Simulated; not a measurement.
# Mg_Si (site 1) in CaMg3Si4O12 (C2), charge 0, part 2 of 2

How does the lattice of CaMg3Si4O12 (C2) respond to Mg_Si (site 1) at charge 0, and which states lie at the filling edge? The model is a cell of 80 host atoms with 1 Si taken out and 1 Mg put in.

Plane-wave PAW DFT, PBEsol; relaxation and single points of a defect supercell.

So far: The structure; Relaxation, PBEsol.

### 2. Relaxation, PBEsol (continued)

Level of this step: plane-wave PAW DFT, PBEsol; relaxation of all atoms of a defect supercell.

Step by step:

```tsv
step	energy less that of the first step (eV)	largest force component (eV/Å)
1	0.0000	9.2104
2	-2.8080	4.9697
3	-4.6105	1.0669
4	-4.8359	0.3355
5	-4.8836	0.2040
6	-4.9066	0.2329
7	-4.9355	0.1001
8	-4.9184	0.2410
9	-4.9522	0.0442
10	-4.9532	0.0937
11	-4.9548	0.0336
12	-4.9553	0.0094
```

Relaxation step 8 was tried and not accepted.

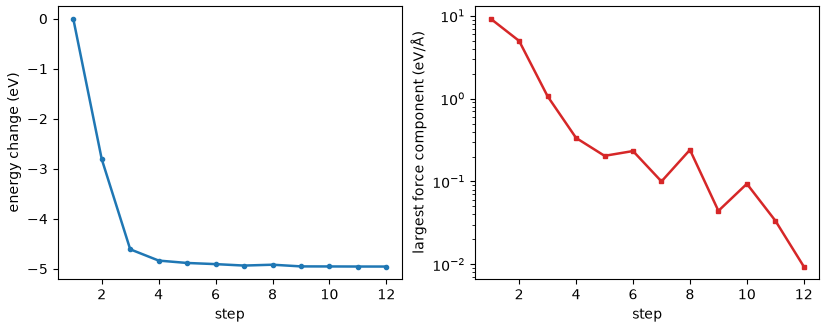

Energy and largest force along the relaxation.

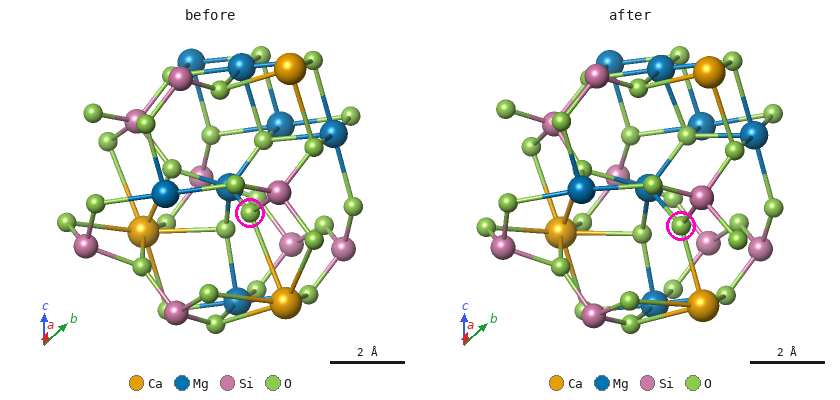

Before and after: the atoms that start within 5 Å of the centre. O75, which moves most, is ringed if it is among them.

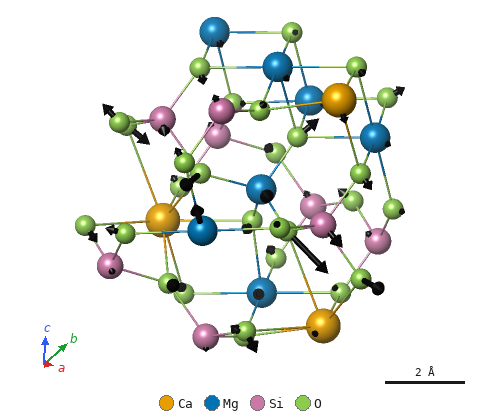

Displacements in the relaxation from the typed sites near the centre, exaggerated, the mean shift taken out; the longest in the cell stands for 0.52 Å.

The atoms that moved most (Å, from the sites as typed, ahead of the random displacement, the mean shift of all atoms taken out):

```tsv
atom	dx	dy	dz	length
O75	-0.241	-0.141	0.435	0.517
O70	-0.118	0.331	0.341	0.490
O71	-0.242	0.387	0.024	0.457
Mg15	0.193	-0.106	-0.155	0.269
Mg27	-0.085	0.168	0.138	0.234
Mg14	0.142	-0.103	-0.143	0.226
O74	-0.078	-0.081	0.192	0.222
Si23	-0.114	-0.002	0.184	0.217
```

The largest force component ends at 0.0094 eV/Å, within the tolerance of 0.02 eV/Å. The energy fell by 4.96 eV, counted from the randomly displaced start.

Neighbours of Mg27 at the end:

```tsv
atom	distance (Å)
O43	1.865
O59	1.903
O75	1.907
O71	1.931
Si23	3.033
Si22	3.119
Ca1	3.147
Mg7	3.197
Mg12	3.251
```

### 3. Levels and charges at this geometry

The relaxed structure is kept and the sampling changed to a 2×2×2 shifted mesh. This run also reports how far each state near the gap is spread.

The sampling is now a 2×2×2 shifted mesh.

Contents of q0.point/input.yaml:

```yaml
crystal:
  checkpoint: "../q0.relax_smeared.run"
  host: checkpoint
basis:
  ecutwfc: 420
  xc_grid: 2
hamiltonian:
  xc: pbesol
kpoints:
  mp_grid: { grid: [2, 2, 2], shift: [0.5, 0.5, 0.5] }
scf:
  occupations: { method: fermi_dirac, width: 0.01 }
  max_iter: 100
output:
  forces: true
  eigenvalues: true
  charged_corrections:
    epsilon: [[2.95, 0.0, 0.03], [0.0, 2.96, 0.0], [0.03, 0.0, 3.03]]
    static_epsilon: [[8.32, 0.0, -0.49], [0.0, 8.02, 0.0], [-0.49, 0.0, 7.21]]
    defect_position: [0.603407, 0.407914, 0.302472]
  eigenstates: { localisation: true }
  populations: true
  band_densities: [{ bands: [v1, v1] }, { bands: [c1, c1] }]
  write_density: true
  write_potential: true
  volumetric_format: npy
checkpoint:
  read: "../q0.relax_smeared.run"
  write: "../q0.point.run"
  compress: false
  write_wavefunctions: false
  write_every: 100000
```

Started as:

```sh
> dft run input.yaml --threads 4 --pin off --max-ram 7536MiB --backend cpu --events-out ev --progress --plain --runs-dir out
```

Numbers of over 12 decimals in the logs are rounded to 6 here.

What it wrote:

```text
[...]
crystal.checkpoint: the structure is that of <dir>, a `relax` run, at its step 12: its result, under pbesol at a charge of 0 e; 80 atoms read, 0 with a starting moment; crystal.structure_sha256 for this input is
[...]
Crystal: 80 atoms, lattice volume = 867.851 Å³
Basis set: ecut = 420 eV, 16945 PW (Γ), exchange–correlation on 144×144×180 points (8 copies of the dense FFT grid, shifted against one another)
Bands: 339, of which v1, the nominal top of the filled ones, is band 259 counted from 1 (258 counted from 0)
Symmetry: 1 space group operations
[...]
k-points: 4 of 8 (time reversal used)
[...]
Stability of the state it starts from, as read at its close in the unpolarized treatment: not read negative (Ritz values of 1 − χ₀K, real part plus size of imaginary part, from 1.1 to 1.2, by its mixing steps under no symmetry)
[...]
iter 1 solved again at ethr=2.60e-5 eV; its pass at ethr=3.10e-3 eV (dr2=1.35e-1 eV) is discarded
[...]
SCF iter  13: F=-68378.735032 eV  HF=-68378.735032 eV  |F-HF|=5.80e-8  |Δ(HF+E_count)|=   1.53e-8  Δρ=2.75e-6  dr2=6.65e-8  ethr=1.93e-11  ⟨swp⟩=12.0  Hψ=8583  notcnv=0
SCF 1 converged in 13 iterations: F = -68378.735032 eV  dr2 = 6.65e-8
[...]
SCF converged after 13 iterations
Free energy (F): -68378.735032 eV
[...]
Internal energy: -68378.714039 eV  (E = F + TS)
E sigma→0 (E₀):  -68378.724535 eV
Entropy (-TS):   -0.020992 eV (-0.262 meV/atom)
Fermi energy:    5.620939 eV
[...]
--- Forces (eV/Å), atoms counted from 1 ---
  atom   1  Ca    -0.01165669     0.00752148    -0.00640830
  atom   2  Ca     0.00848760     0.00494749     0.02515947
  [... 4 atoms left out ...]
  atom   7  Mg    -0.00994317    -0.02582164     0.00338073
  [... 5 atoms left out ...]
  atom  13  Mg     0.01673174     0.00893786    -0.00579775
  [... 8 atoms left out ...]
  atom  22  Si    -0.02661516     0.01577658    -0.01723101
  atom  23  Si    -0.05759334    -0.00194394    -0.02003334
  [... 3 atoms left out ...]
  atom  27  Mg    -0.01260920    -0.00480462     0.01349749
  [... 15 atoms left out ...]
  atom  43  O     -0.00017961     0.01829770     0.00907292
  [... 15 atoms left out ...]
  atom  59  O      0.00012408    -0.02351730    -0.00421198
  [... 11 atoms left out ...]
  atom  71  O      0.00331354    -0.00163852     0.00438820
  [... 3 atoms left out ...]
  atom  75  O      0.00256420     0.00763100     0.00571827
  [... 5 atoms left out ...]
  max |Σ_I F_I| component: 1.16e-4 eV/Å
--- Band table (eV) ---
[...]
[... further k-points left out ...]
--- Löwdin populations: 80 sites ---
  site symbol       q [e]
     0     Ca      8.2502
     1     Ca      8.2400
  [... 4 atoms left out ...]
     6     Mg      8.4068
  [... 5 atoms left out ...]
    12     Mg      8.3722
  [... 8 atoms left out ...]
    21     Si      2.4317
    22     Si      2.4266
  [... 3 atoms left out ...]
    26     Mg      8.4013
  [... 15 atoms left out ...]
    42      O      7.2772
  [... 15 atoms left out ...]
    58      O      6.9852
  [... 11 atoms left out ...]
    70      O      7.0163
  [... 3 atoms left out ...]
    74      O      6.9746
  [... 5 atoms left out ...]
  spilling = 0.011239 (of n_electrons = 518.000000)
--- Band densities, each state counted as filled ---
  window                                       electrons  max residual (eV)  cut levels
  bands: [v1, v1]                               2.000000             3.7e-9           0
  bands: [c1, c1]                               2.000000             2.8e-8           0
```

Run time: 99 s. Hardware: 4 threads of Arm Neoverse V2, shared host; peak memory 4.9 GiB.

Under PBEsol at a 2×2×2 shifted mesh the largest force component on this structure is 0.06 eV/Å.

States next to the filling edge at the first k-point, on the run's own zero (eigenstates.tsv). The participation number counts the atoms that a state is spread over, of 80; bands count from 0.

```tsv
spin	band	energy (eV)	occupation	participation	largest share on	share
both	253	5.473	2.00	18.4	O64	0.12
both	254	5.511	2.00	17.6	O55	0.11
both	255	5.533	2.00	15.0	O43	0.20
both	256	5.558	2.00	22.6	O57	0.10
both	257	5.586	1.94	17.0	O59	0.18
both	258	5.610	1.51	10.2	O59	0.27
both	259	5.645	0.16	7.9	O59	0.31
both	260	10.896	0.00	65.1	Mg16	0.04
both	261	12.144	0.00	41.7	Mg15	0.08
both	262	12.330	0.00	26.0	Mg16	0.12
both	263	12.586	0.00	33.6	Mg15	0.09
```

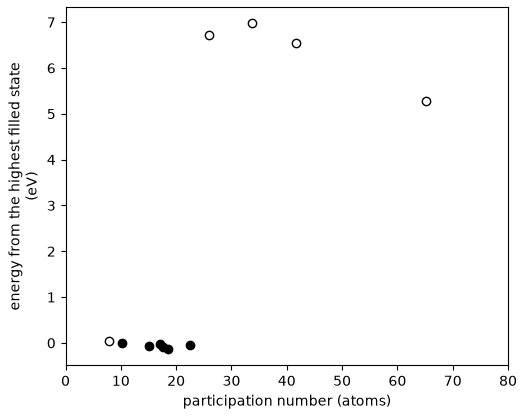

States next to the filling edge at the first k-point: energy against spread. Filled marks are occupied, open marks empty.

Löwdin populations of the atoms near the centre, and their excess over far atoms of the same element, which can also hold differences between inequivalent host sites (the log counts sites from 0):

```tsv
atom	distance from the centre (Å)	electrons	excess
Mg27	0.24	8.401	0.011
O59	1.73	6.985	0.042
O43	1.82	7.277	0.334
O71	1.96	7.016	0.073
O75	2.09	6.975	0.031
Ca1	3.00	8.250	0.010
Si22	3.08	2.432	0.036
Mg13	3.18	8.372	-0.018
```

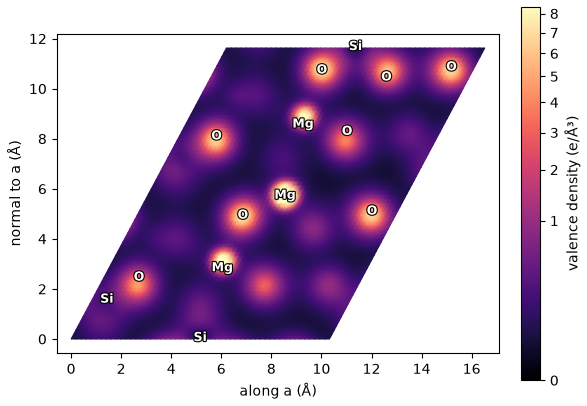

Valence density in the ac plane at fractional y = 0.408, through the centre, with atoms of Mg and Si and O within 0.45 Å of it. It is the smooth field of the valence electrons, not physical close to the nuclei. The colour scale is stretched toward low values.

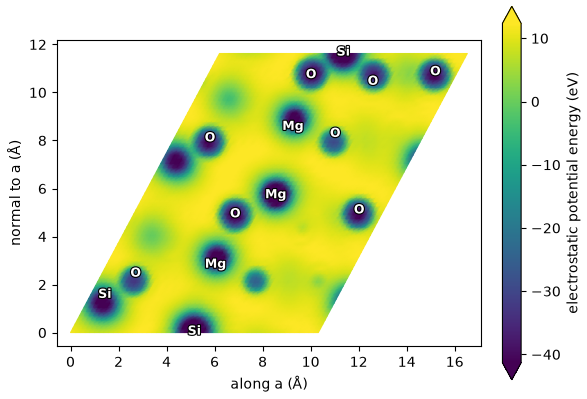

Electrostatic potential energy in the ac plane at fractional y = 0.408, through the centre, with atoms of Mg and Si and O within 0.45 Å of it. With pseudopotentials it is smooth inside the atoms' cores, unlike the true potential.

### 4. What came out

```
charge                                                                 : 0
total moment                                                           : none, the run has no spin polarisation
energy over the lowest state of this charge, uncorrected               : 0.31 eV
energy gained in the first finished relaxation of this state as set up : 4.96 eV, from the randomly displaced start
largest displacement from the ideal sites                              : 0.52 Å
neighbours of Mg27                                                     : O 1.86, O 1.90, O 1.91, O 1.93, Si 3.03, Si 3.12, Ca 3.15 Å
move of Mg27 off its site                                              : 0.23 Å
states at the filling edge                                             : filled in part
```

What this shows: At charge 0 the cell relaxes by 4.96 eV from its start (a figure that depends in part on that start) in its first finished relaxation; after the last one (PBEsol) atoms stand up to 0.52 Å from the ideal sites. Another run of this charge, with another spin or start, lies 0.31 eV lower under PBEsol at a 2×2×2 shifted mesh, so this is not the ground state. The energy fell by 4.955 eV from the randomly displaced start; against the sites as typed, O75 ends farthest off, by 0.52 Å, once the mean shift is taken out. Under PBEsol at a 2×2×2 shifted mesh, some levels at the filling edge are filled in part, under a smearing of 0.01 eV. Fixed occupations did not converge here, and a width of 0.01 eV did. Keep in mind: PBEsol makes the gap too small and tends to spread out bound carriers.

[Logs are printed without paths, hosts, clocks, repeated set-up lines and the standing remarks that a program may print on its own settings, such as how far it seeks lower states.]

[Hosts, paths, dates, database ids (printed as entryN), source tags and the programs' standing remarks are cut or masked in the printed files.]

[A defect's name tells the site on which it was built; relaxed atoms can leave that site.]

[For some hosts the program warned that the k-mesh of the response run may be too coarse for force constants and the static dielectric constant; such warnings are not shown here.]
